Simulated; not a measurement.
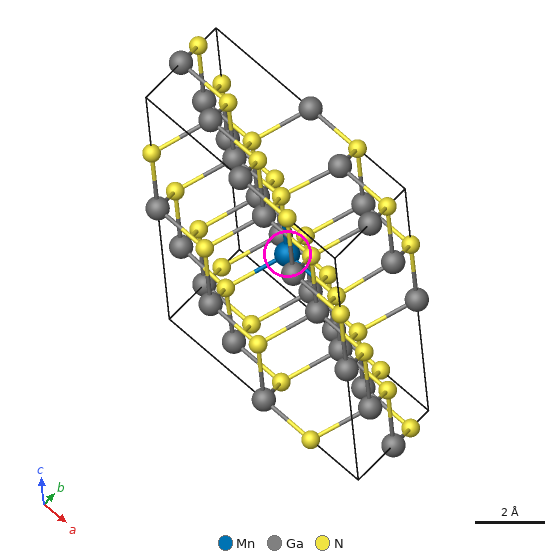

Ball-and-stick drawing of the structure, looking slightly off an axis. Lines trace the edges of the supercell. The host is GaN, in a cell of 32 sites, and the cell carries a charge of -1. A ring marks the defect's site.

Describe the defect.

Manganese on a gallium site (a substitutional impurity). It is bonded to four N in a tetrahedral arrangement at about 2.1 Å.

Method used: DFT PBE, scalar-relativistic, plane waves, PAW. It ran with a kinetic-energy cutoff of 420 eV, k-grid 2×2×2, Gaussian smearing of 0.01 eV, collinear spins.

Is there a net spin in the supercell?

Yes, 5.0 μB in the cell.

The atoms were relaxed in the host's cell with the program, DFT PBE, scalar-relativistic, plane waves, PAW.

Run time: a run of the PBE relaxation behind this (32 atoms in its input) took 43 s on 4 threads of Arm Neoverse V1, with a peak memory of 1.6 GiB. The machine was shared, and the program was a development build.
